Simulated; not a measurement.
# Density of states and valence spectrum of TiTe₂

TiTe₂ (space group P3̄m1, No. 164), a = 3.777 Å and c = 6.498 Å. A PBEsol calculation by the program (a plane-wave cutoff of 420 eV and 12 × 12 × 4 k-points); the density of states was taken on 12 × 12 × 6 k-points. Each shell's density of states is weighted with its atomic cross section and broadened (Gaussian of 0.15 eV, Lorentzian of 0.1 eV growing by 0.05 eV per eV of depth).

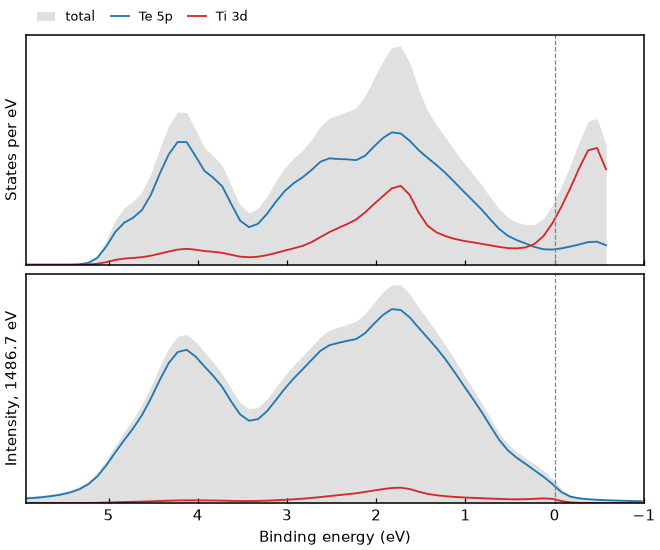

Of the filled states in the plot 69 % are Te 5p, but they give 90 % of the intensity that these states yield at 1486.7 eV, since their cross section per electron is the larger one. In the plot the spectrum peaks at 1.7 eV (Te 5p, 89 %) and 4.1 eV (Te 5p, 91 %). Another strong line lies outside the plot: Te 5s at 10.6 eV.

The levels are Kohn–Sham ones, so measured peaks can lie elsewhere, and satellites and background are missing. Counted by oxidation states this would be a semiconductor: PBEsol makes gaps too small and may have closed this one. Spin–orbit coupling is left out; with Te it would split and shift some states.

The run (SCF, fields at the nuclei and DOS, PBEsol, TiTe2, 3 atoms, k-mesh 12×12×4, cutoff 420 eV, dense mesh 12×12×6) took 25 s on 2 threads of AMD EPYC 7R43 (Zen 3), shared host.
